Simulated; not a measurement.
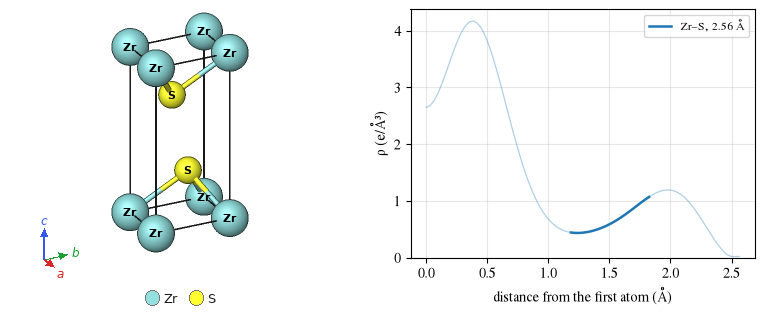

Figure 1: ZrS$_{2}$. Valence pseudo-density along straight lines between neighbouring atoms. Thin, pale parts lie inside the atomic spheres. The structure is drawn too.

Space group P-3m1; a structure from a database of computed crystals, not necessarily the ambient phase.

Method: DFT PBEsol, plane waves, PAW.

In a PAW calculation such maps are meaningful between the atoms, not at the nuclei.

```yaml
crystal:
  lattice:
    - [3.69138, 0.00000, 0.00000]
    - [-1.84569, 3.19683, 0.00000]
    - [0.00000, 0.00000, 6.04108]
  atoms:
    - { symbol: Zr, position: [0.00000, 0.00000, 0.00000] }
    - { symbol: S, position: [0.66667, 0.33333, 0.76475] }
    - { symbol: S, position: [0.33333, 0.66667, 0.23525] }
```

What can be read from the curves?

Answer. Zr–S (2.56 Å): ρ at the midpoint is about 0.44 e/Å³.

The run behind this (3 atoms in its input) needed 2.8 s of wall time on one thread of Arm Neoverse V1. The host was shared, so the time is rough. The program was a development build.
